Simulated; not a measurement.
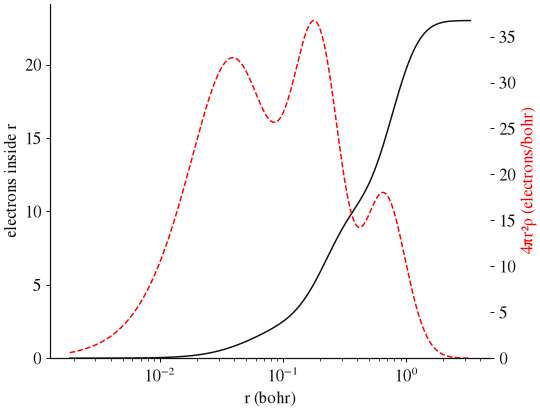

Co⁴⁺ (Z = 27, 23 electrons) in the configuration [Ar] 3d5 (high spin). Level of theory: scalar-relativistic Kohn-Sham, BLYP, spin-polarised, spherical densities, finite nucleus. Computed with the in-house radial solver.

The plot shows the number of electrons inside radius r (solid) and the radial density 4πr²ρ (dashed).

> Describe it and give its main numbers.

The count levels off at 23 electrons. Half of them lie within 0.473 bohr, 90 % within 1.11 bohr and 99 % within 1.79 bohr. The radial density has minima at 0.0852 and 0.418 bohr, where the count stands at 2.1 and 10.7; these part the shells that the density resolves.

The run behind this took 0.14 s on one thread (processor not recorded).
